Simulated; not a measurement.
Single-point calculation of Mo15S32 (charge −1) (part 1 of 3)

System: Mo15S32 (defect cell, 47 atoms in the cell, total charge −1).
Method: DFT PBE, scalar-relativistic, plane waves, PAW, spin-polarised.

The structure derives from an entry of the Crystallography Open Database. Figures and captions count atoms from 1; the log counts them from 0 in places.

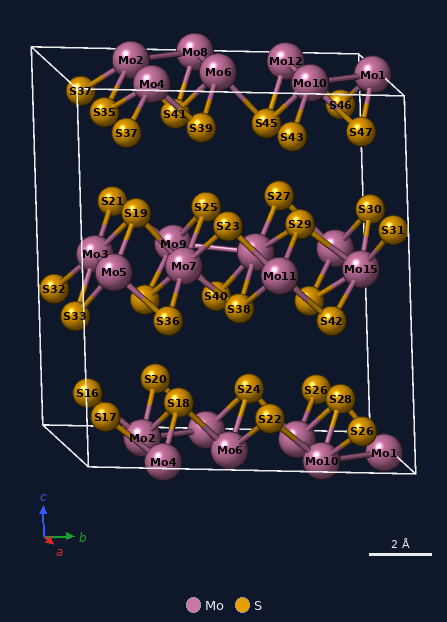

The structure as given in the input (ball-and-stick view of the cell of the calculation, seen slightly off an axis; atoms are numbered from 1 in the order of the input).

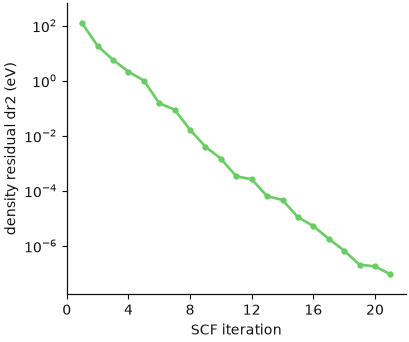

Convergence of the self-consistent field: density residual dr2 against the SCF iteration. The residual falls at every step.

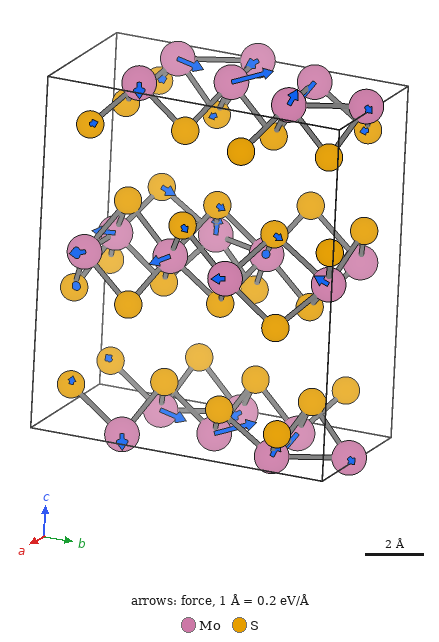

Forces on the atoms as blue arrows (ball-and-stick view of the cell of the calculation, seen slightly off an axis); the smallest are left out. The largest act on Mo6 (0.31 eV/Å); Mo2, Mo12 (0.22 eV/Å); Mo3, Mo7 (0.17 eV/Å); Mo9 (0.16 eV/Å), among others. Atoms are counted from 1 in the order of the input and aren't labelled in the picture. 

The input and output of the run follow.

**The input**
```yaml
crystal:
  lattice:
    - [6.342, 0.0, 1.0e-06]
    - [0.0, 10.984667, 0.0]
    - [-1.5855, -0.915389, 12.229993]
  atoms:
    - { symbol: Mo, position: [0.4978759373, -0.0262650008, 8.73249e-05] }
    - { symbol: Mo, position: [0.2517500891, 0.2690226568, -0.0016696638] }
    - { symbol: Mo, position: [0.405903819, 0.1209375407, 0.4988823004] }
    - { symbol: Mo, position: [0.7730612782, 0.2600063189, -0.0076246938] }
    - { symbol: Mo, position: [0.841440239, 0.1175071049, 0.4987341084] }
    - { symbol: Mo, position: [0.4707572993, 0.5049418478, -0.0053826285] }
    - { symbol: Mo, position: [0.6261204945, 0.3611936819, 0.4969233505] }
    - { symbol: Mo, position: [0.0423397814, 0.4942157523, 0.0006537436] }
    - { symbol: Mo, position: [0.1254661239, 0.398746777, 0.5009573882] }
    - { symbol: Mo, position: [0.6955055383, 0.7549227065, -0.0042648284] }
    - { symbol: Mo, position: [0.907608452, 0.6150263842, 0.5064166133] }
    - { symbol: Mo, position: [0.2630250567, 0.7409113366, 0.0048880253] }
    - { symbol: Mo, position: [0.3347149781, 0.6220141865, 0.5055290655] }
    - { symbol: Mo, position: [0.1213199221, 0.8943540884, 0.4970338476] }
    - { symbol: Mo, position: [0.621240667, 0.903136921, 0.4975897504] }
    - { symbol: S, position: [0.2948853539, 0.1004842726, 0.1181920978], spin: 0.2 }
    - { symbol: S, position: [0.7989278387, 0.0842583113, 0.1113412993], spin: 0.2 }
    - { symbol: S, position: [0.5461651185, 0.3437775811, 0.1259676135] }
    - { symbol: S, position: [0.6599244148, 0.2159978945, 0.6371411767] }
    - { symbol: S, position: [0.0407537003, 0.3436832852, 0.1331364055] }
    - { symbol: S, position: [0.1518184946, 0.2133645398, 0.6119976373] }
    - { symbol: S, position: [0.7851829461, 0.58894084, 0.1145400577] }
    - { symbol: S, position: [0.9074144136, 0.4617074137, 0.6343801218] }
    - { symbol: S, position: [0.2893864393, 0.595223014, 0.1390995922] }
    - { symbol: S, position: [0.4125278742, 0.4642297323, 0.6310522772] }
    - { symbol: S, position: [0.0043862079, 0.8396189388, 0.1098518935], spin: 0.2 }
    - { symbol: S, position: [0.1543653445, 0.7233734395, 0.636832235] }
    - { symbol: S, position: [0.5188133925, 0.8429767466, 0.1417764287] }
    - { symbol: S, position: [0.6507517381, 0.7171316439, 0.6162978899] }
    - { symbol: S, position: [0.4068658218, 0.9664330262, 0.6334761003] }
    - { symbol: S, position: [0.9074105298, 0.9667623923, 0.6336946322] }
    - { symbol: S, position: [0.0919377104, 0.0358490649, 0.3704829985] }
    - { symbol: S, position: [0.5862500796, 0.0305413052, 0.3529423977] }
    - { symbol: S, position: [0.3384567851, 0.2783637889, 0.3735632249] }
    - { symbol: S, position: [0.4815357486, 0.1523742692, 0.8831637106] }
    - { symbol: S, position: [0.8522468201, 0.2776894798, 0.3745650986] }
    - { symbol: S, position: [0.9882032592, 0.1491932567, 0.8846286932], spin: 0.2 }
    - { symbol: S, position: [0.5933901972, 0.5314411786, 0.3835732148] }
    - { symbol: S, position: [0.7271828838, 0.4139688534, 0.8743527968] }
    - { symbol: S, position: [0.0867152886, 0.5311782807, 0.3601212071] }
    - { symbol: S, position: [0.2218734287, 0.4042171921, 0.8554118723] }
    - { symbol: S, position: [0.8409336573, 0.7791397357, 0.3828451158] }
    - { symbol: S, position: [0.9587287753, 0.659618399, 0.8812472299] }
    - { symbol: S, position: [0.3460154256, 0.7800319062, 0.3807384403] }
    - { symbol: S, position: [0.4452238201, 0.6516063963, 0.8592844848] }
    - { symbol: S, position: [0.192759181, 0.9143762687, 0.885930513], spin: 0.2 }
    - { symbol: S, position: [0.7130956982, 0.9040454695, 0.8713611531], spin: 0.2 }
magnetization:
  spin_polarized: true
total_charge: -1
basis:
  ecutwfc: 420
  fft_grid_basis: typed
kpoints:
  mp_grid: { grid: [2, 1, 1] }
hamiltonian:
  xc: pbe
scf:
  occupations: { method: gaussian, width: 0.05 }
output:
  forces: true
  stress: false
  eigenvalues: true
  bader: true
  write_density: true
  volumetric_format: npy
  populations: true
```

Launched with:
```bash
dft run input.yaml --threads 4 --pin off --max-ram 10240MiB --backend cpu --events-out ev --progress --plain --runs-dir out
```

**The program's output**
```
Engine: dft, aarch64-unknown-linux-gnu
Pseudopotentials: kind: paw
Pseudopotential: Mo, paw, valence charge 14, recommended cutoff 420 eV (normal), Mo.paw
Pseudopotential: S, paw, valence charge 6, recommended cutoff 420 eV (normal), S.paw
Functional definition: PBE
  parameter kappa = 0.804
  parameter beta = 0.06672455060314922
  exchange = pbe_x(kappa = kappa, mu = beta*pi^2/3)
  correlation = pbe_c(beta = beta)
Crystal: 47 atoms, lattice volume = 852.000 Å³
Basis set: ecut = 420 eV, 16695 PW (Γ), exchange–correlation on 90×150×180 points (8 copies of the dense FFT grid, shifted against one another)
Bands: 250, of which v1, the nominal top of the filled ones, is band 202 counted from 1 (201 counted from 0)
Symmetry: 1 space group operations
Space group: P1 (ITA 1), of the structure as read, at distance tolerance 9.5e-5 Å
Magnetic group: BNS 1.1 (UNI 1), of the structure as read, at distance tolerance 9.5e-5 Å
k-points: 2
Non-local potential: Mo, projectors of the file, l = 0: 3, l = 1: 2, l = 2: 2, l = 3: 1
Non-local potential: S, projectors of the file, l = 0: 2, l = 1: 2, l = 2: 2
PAW form: soft (Blöchl's): semilocal exchange-correlation on the pseudo side does not see the compensation charge
PAW one-centre angular grid: Mo, 590 points (default); XC on 64 Gauss nodes
PAW one-centre angular grid: S, 110 points (default); XC on 64 Gauss nodes
Starting moments: Σ|m| = 1.2 μB on 6 of 47 sites
Initial wavefunctions: pseudopotential atomic-orbital guess
Functional: x = pbe(κ = 0.804, μ = 0.2195149727645171), c = pbe(β = 0.06672455060314922)
SCF iter   1: F=—  HF=-103242.690031 eV  |F-HF|=—  |Δ(HF+E_count)|=         —  Δρ=4.60e-2 (↑4.57e-2 ↓4.60e-2)  dr2=1.20e2  dr2_m=3.54e-2  M=0.010 μB ∫|m|=0.158 μB  β_m=0.30  ethr=3.10e-3  ⟨swp⟩=6.0  Hψ=3834  notcnv=0
Mixer restart at iter 1: flushing history
preconditioner: auto → Resta (q_TF=auto, 2.408 Å⁻¹)  ε∞=7.5  [insulator: Δε(μ)=0.152 eV  Ē_g=8.384 eV  σ=0.050 eV  W_gap=0.97  n_scr=208 (ndim 8)  ℏωp=21.4 eV  f_vac=0.001  D(μ)=1.86/eV (n_scr^D=4)  ε∞_Penn≈7.5]
spin=Collinear: Resta preconditioning applied to the charge; magnetization (m = ρ↑ − ρ↓) channel mixes plain (no charge-response kernel on spin).
SCF iter   2: F=—  HF=-103225.965124 eV  |F-HF|=—  |Δ(HF+E_count)|=    1.67e1  Δρ=2.14e-2 (↑2.11e-2 ↓2.14e-2)  dr2=1.84e1  dr2_m=1.35e-2  M=0.182 μB ∫|m|=0.302 μB  β_m=0.38  ethr=3.10e-3  ⟨swp⟩=3.0  Hψ=1957  notcnv=0  defer=162
preconditioner: auto → Kerker (q_TF=auto, 2.408 Å⁻¹)  [metal: Δε(μ)=0.002 eV  Ē_g=7.798 eV  σ=0.050 eV  W_gap=0.03  n_scr=208 (ndim 8)  ℏωp=21.4 eV  f_vac=0.002  D(μ)=27.20/eV (n_scr^D=204)]
spin=Collinear: Kerker preconditioning applied to the charge; magnetization (m = ρ↑ − ρ↓) channel mixes plain (no charge-response kernel on spin).
SCF iter   3: F=—  HF=-103223.627058 eV  |F-HF|=—  |Δ(HF+E_count)|=    2.34e0  Δρ=1.03e-2 (↑1.02e-2 ↓1.03e-2)  dr2=5.71e0  dr2_m=6.98e-3  M=0.027 μB ∫|m|=0.140 μB  β_m=0.59  ethr=3.10e-3  ⟨swp⟩=2.0  Hψ=1442  notcnv=0  defer=162
SCF iter   4: F=—  HF=-103222.996790 eV  |F-HF|=—  |Δ(HF+E_count)|=   6.30e-1  Δρ=5.75e-3 (↑5.62e-3 ↓5.75e-3)  dr2=2.12e0  dr2_m=1.22e-3  M=0.014 μB ∫|m|=0.078 μB  β_m=0.79  ethr=1.42e-3  ⟨swp⟩=2.0  Hψ=1166  notcnv=0  defer=162
SCF iter   5: F=—  HF=-103222.755213 eV  |F-HF|=—  |Δ(HF+E_count)|=   2.42e-1  Δρ=3.25e-3 (↑3.25e-3 ↓3.25e-3)  dr2=1.01e0  dr2_m=1.15e-4  M=-0.004 μB ∫|m|=0.025 μB  β_m=0.67  ethr=5.25e-4  ⟨swp⟩=2.5  Hψ=1454  notcnv=0  defer=162
SCF iter   6: F=—  HF=-103222.671732 eV  |F-HF|=—  |Δ(HF+E_count)|=   8.35e-2  Δρ=1.19e-3 (↑1.19e-3 ↓1.16e-3)  dr2=1.52e-1  dr2_m=8.73e-5  M=-0.001 μB ∫|m|=0.016 μB  β_m=0.77  ethr=2.52e-4  ⟨swp⟩=2.0  Hψ=1066  notcnv=0  defer=162
SCF iter   7: F=—  HF=-103222.682293 eV  |F-HF|=—  |Δ(HF+E_count)|=   1.06e-2  Δρ=9.01e-4 (↑9.01e-4 ↓8.98e-4)  dr2=8.79e-2  dr2_m=4.63e-6  M=0.002 μB ∫|m|=0.007 μB  β_m=0.72  ethr=3.76e-5  ⟨swp⟩=2.0  Hψ=1760  notcnv=0  defer=162
SCF iter   8: F=—  HF=-103222.679915 eV  |F-HF|=—  |Δ(HF+E_count)|=   2.38e-3  Δρ=4.07e-4 (↑4.07e-4 ↓4.00e-4)  dr2=1.65e-2  dr2_m=5.21e-6  M=0.001 μB ∫|m|=0.004 μB  β_m=0.77  ethr=2.18e-5  ⟨swp⟩=2.0  Hψ=1226  notcnv=0  defer=162
SCF iter   9: F=—  HF=-103222.680381 eV  |F-HF|=—  |Δ(HF+E_count)|=   4.66e-4  Δρ=2.18e-4 (↑2.17e-4 ↓2.18e-4)  dr2=3.97e-3  dr2_m=1.26e-7  M=0.000 μB ∫|m|=0.002 μB  β_m=0.76  ethr=4.10e-6  ⟨swp⟩=2.0  Hψ=1282  notcnv=0  defer=162
SCF iter  10: F=—  HF=-103222.680898 eV  |F-HF|=—  |Δ(HF+E_count)|=   5.17e-4  Δρ=1.39e-4 (↑1.39e-4 ↓1.39e-4)  dr2=1.47e-3  dr2_m=5.76e-8  M=0.000 μB ∫|m|=0.001 μB  β_m=0.69  ethr=9.86e-7  ⟨swp⟩=2.0  Hψ=1358  notcnv=0  defer=162
SCF iter  11: F=—  HF=-103222.681049 eV  |F-HF|=—  |Δ(HF+E_count)|=   1.51e-4  Δρ=6.79e-5 (↑6.75e-5 ↓6.79e-5)  dr2=3.33e-4  dr2_m=4.74e-8  M=0.000 μB ∫|m|=0.001 μB  β_m=0.76  ethr=3.65e-7  ⟨swp⟩=2.0  Hψ=1240  notcnv=0  defer=162
SCF iter  12: F=—  HF=-103222.681202 eV  |F-HF|=—  |Δ(HF+E_count)|=   1.53e-4  Δρ=4.17e-5 (↑4.10e-5 ↓4.17e-5)  dr2=2.62e-4  dr2_m=1.33e-8  M=0.000 μB ∫|m|=0.001 μB  β_m=0.86  ethr=8.26e-8  ⟨swp⟩=2.0  Hψ=1456  notcnv=0  defer=162
SCF iter  13: F=—  HF=-103222.681218 eV  |F-HF|=—  |Δ(HF+E_count)|=   1.58e-5  Δρ=2.11e-5 (↑2.11e-5 ↓2.10e-5)  dr2=6.38e-5  dr2_m=4.05e-9  M=0.000 μB ∫|m|=0.000 μB  β_m=0.85  ethr=6.49e-8  ⟨swp⟩=2.0  Hψ=1444  notcnv=0  defer=162
SCF iter  14: F=—  HF=-103222.681224 eV  |F-HF|=—  |Δ(HF+E_count)|=   6.30e-6  Δρ=2.18e-5 (↑2.18e-5 ↓2.17e-5)  dr2=4.63e-5  dr2_m=1.41e-9  M=0.000 μB ∫|m|=0.000 μB  β_m=0.70  ethr=1.58e-8  ⟨swp⟩=2.0  Hψ=1352  notcnv=0  defer=162
SCF iter  15: F=—  HF=-103222.681223 eV  |F-HF|=—  |Δ(HF+E_count)|=   1.51e-6  Δρ=8.51e-6 (↑8.51e-6 ↓8.49e-6)  dr2=1.10e-5  dr2_m=4.73e-10  M=0.000 μB ∫|m|=0.000 μB  β_m=0.74  ethr=1.15e-8  ⟨swp⟩=2.0  Hψ=1036  notcnv=0  defer=162
SCF iter  16: F=—  HF=-103222.681222 eV  |F-HF|=—  |Δ(HF+E_count)|=   2.33e-7  Δρ=6.83e-6 (↑6.83e-6 ↓6.78e-6)  dr2=5.22e-6  dr2_m=1.54e-10  M=0.000 μB ∫|m|=0.000 μB  β_m=0.69  ethr=2.72e-9  ⟨swp⟩=2.0  Hψ=1456  notcnv=0  defer=162
SCF iter  17: F=—  HF=-103222.681222 eV  |F-HF|=—  |Δ(HF+E_count)|=   1.76e-7  Δρ=4.18e-6 (↑4.15e-6 ↓4.18e-6)  dr2=1.80e-6  dr2_m=3.86e-11  M=0.000 μB ∫|m|=0.000 μB  β_m=0.68  ethr=1.29e-9  ⟨swp⟩=2.0  Hψ=1244  notcnv=0  defer=162
SCF iter  18: F=—  HF=-103222.681222 eV  |F-HF|=—  |Δ(HF+E_count)|=   2.40e-7  Δρ=2.63e-6 (↑2.62e-6 ↓2.63e-6)  dr2=6.70e-7  dr2_m=2.15e-11  M=-0.000 μB ∫|m|=0.000 μB  β_m=0.80  ethr=4.47e-10  ⟨swp⟩=2.0  Hψ=1136  notcnv=0  defer=162
SCF iter  19: F=—  HF=-103222.681223 eV  |F-HF|=—  |Δ(HF+E_count)|=   2.26e-7  Δρ=1.36e-6 (↑1.36e-6 ↓1.35e-6)  dr2=2.06e-7  dr2_m=3.52e-12  M=-0.000 μB ∫|m|=0.000 μB  β_m=0.83  ethr=1.66e-10  ⟨swp⟩=2.0  Hψ=1474  notcnv=0  defer=162
SCF iter  20: F=—  HF=-103222.681223 eV  |F-HF|=—  |Δ(HF+E_count)|=   2.73e-8  Δρ=1.34e-6 (↑1.34e-6 ↓1.34e-6)  dr2=1.79e-7  dr2_m=1.50e-12  M=-0.000 μB ∫|m|=0.000 μB  β_m=0.76  ethr=5.11e-11  ⟨swp⟩=2.0  Hψ=1546  notcnv=0  defer=162
SCF iter  21: F=-103222.681223 eV  HF=-103222.681223 eV  |F-HF|=7.15e-8  |Δ(HF+E_count)|=   4.71e-9  Δρ=9.20e-7 (↑9.20e-7 ↓9.17e-7)  dr2=9.26e-8  dr2_m=5.38e-13  M=-0.000 μB ∫|m|=0.000 μB  ethr=2.48e-11  ⟨swp⟩=9.2  Hψ=4345  notcnv=0
SCF 1 converged in 21 iterations: F = -103222.681223 eV  dr2 = 9.26e-8
  greatest PAW one-centre occupation: 0.998 electrons in one spin orbital (limit 2), on the Mo atom at site 9 (counted from 0), in its partial waves of l = 0
WARN: the starting moments were not kept: the SCF closed with an absolute magnetisation of 1.0e-5 μB, where they sum to 1.2 μB in size (6 sites). That is at most 0.1 of that sum. Measured as dr2_m measures the in/out step, that magnetisation stands 2.1e-12 eV from none, at or under the dr2_threshold of 1.0e-7 eV: it is no larger than a step whose dr2_m would equal this threshold. The system may hold no moment; this SCF shows only that its start led to no more than that. To try another start: raise the starting moments (crystal.atoms[].spin, magnetization.per_species, magnetization.initial_magnetization, or on a non-collinear deck that types none of these the spinor_matrix: blocks that start its atoms; where the total moment is fixed, keep their sum and leave initial_magnetization as it is; typed ones take the place of any that the run laid by itself, positive ones on a crystal's lanthanoids without a Hubbard term where scf.initial_density.shell_occupations: [] is typed) or, if the notice of its spin-set hold's release reads "site moments contracting" or "site moments show no strong build", lengthen the hold (scf.mixing.spin_hold: { on: { confirm: 4 } }). Each may lead to a state that holds a moment. A second SCF, from the converged charge density, with the starting moments and any scf.initial_density.shell_occupations laid on it anew, would have followed, and was not run: the deck does not ask for one (magnetization.retry_lost_moments is false, the default). To let it run, set magnetization.retry_lost_moments: true and run the deck again, where that key's refused combinations let it; where memory then withholds it, that run's warning says so.
SCF converged after 21 iterations
Magnetization: -0.0000 μB (201.5000 up, 201.5000 down)
Absolute magnetization: 0.0000 μB (∫|ρ↑−ρ↓|, with the PAW one-centre terms)
Spin contamination: 0.0000 ħ² per cell (⟨S²⟩ above its minimum at these occupations)
Per-site moments (μB) at R_I (Å): [(-1.0879774199325141e-7, 0.9519464812025904), (-2.6720866180454958e-8, 0.9771872628724972), (-5.613439554167623e-7, 0.9794865756345985), (-3.0303584278928557e-7, 0.9524710899272243), (-2.9355256953009803e-7, 0.9810458170248325), (3.503860310017145e-7, 0.984853290453552), (-7.448286685769694e-7, 0.9707749256185982), (-1.040996631257149e-7, 0.9803202881597434), (3.439927013354993e-8, 0.965210939137622), (-1.4648282289384355e-7, 0.9654841711852834), (6.944479252275735e-8, 0.9704821820003053), (5.506934525696325e-8, 0.9818619099277781), (5.358722275400013e-8, 0.957938140133569), (-1.7472478311931423e-7, 0.939280268851361), (5.500950408903578e-8, 0.9653092179776346), (1.2560639429246956e-7, 1.0028072681904043), (8.684599866725686e-8, 1.018067317582877), (4.54477651714277e-8, 0.9852098235670476), (1.6799806697871705e-9, 0.9794865756345985), (-1.2698375776146845e-8, 0.9771872628724972), (-3.349627200943602e-7, 1.0063523620319264), (8.124423432900405e-8, 1.009445399220977), (-1.0396699587748483e-7, 0.9699561913425219), (1.6933387943837995e-8, 0.9803202881597434), (-1.2010250352296547e-7, 0.9671904370102179), (4.0544085885384346e-7, 0.9926763165110644), (-7.408489193051915e-8, 0.957938140133569), (1.6043753720441255e-8, 0.9642007004909208), (-1.369627446516614e-7, 1.0162384729027587), (-1.4025315007001555e-7, 0.9734008154602442), (-7.58500279050557e-8, 0.9811700807068571), (3.2593327125028893e-8, 0.939280268851361), (-2.390140044672068e-8, 0.9653092179776346), (-3.248716502360972e-8, 0.973025754918853), (8.956866039167105e-11, 0.9902914094764828), (3.57916451447148e-8, 0.9707749256185982), (1.1786072689744574e-7, 0.9536487033771032), (-1.638510182179608e-7, 0.9950311723052123), (1.3033971685179465e-8, 0.9524710899272243), (-1.3295532422653784e-8, 0.965210939137622), (2.2122201743564553e-8, 0.9820284623183461), (-6.748303257733723e-8, 0.9976439093714761), (3.001841075335348e-8, 1.0020202768963542), (-9.206073366709496e-8, 0.9955197299798415), (1.4921477832844158e-8, 0.983484362019126), (1.4048515181182827e-7, 0.9519464812025904), (1.0755707236809819e-7, 0.9549883570359321)]
Free energy (F): -103222.681223 eV
Harris-Foulkes:  -103222.681223 eV  (|F-HF|=7.15e-8)
Internal energy: -103222.663371 eV  (E = F + TS)
E sigma→0 (E₀):  -103222.672297 eV
Entropy (-TS):   -0.017851 eV (-0.380 meV/atom)
Fermi energy:    10.291023 eV
--- Per-component energies (eV) ---
  E_band       = -2422.512879
  E_kinetic    = 10075.934429
  E_local      = -30749.768618  (includes V_loc(G=0)·N_el)
  E_nonlocal   = 3054.903708
  E_hartree    = 11885.137516
  E_xc         = -5879.044592
  E_vxc        = -6259.340896  (∫ρ·V_xc dr)
  E_paw        = -67226.856462  (= ΣΔE_a)
  E_vpaw       = -2314.512962  (= ΣTr[D̂ρ^β])
  E_aug_tail   = 0.000666  (compensation charges beyond the density's cutoff)
  E_ewald      = -24382.970020
  E_smearing   = -0.017851  (= −TS)
  E_closure    = 0.000000  (closes the sum)
  E_deformation_potential = -16.619183  (in the stress; not in F)
  Σ components = -103222.681223   (vs F -103222.681223, Δ=0.00e0)
```

The run behind this (47 atoms in its input) took 2.4 min of wall time on 4 threads of Arm Neoverse V2, with a peak memory of 3.4 GiB. The host was shared, and the program was a development build.
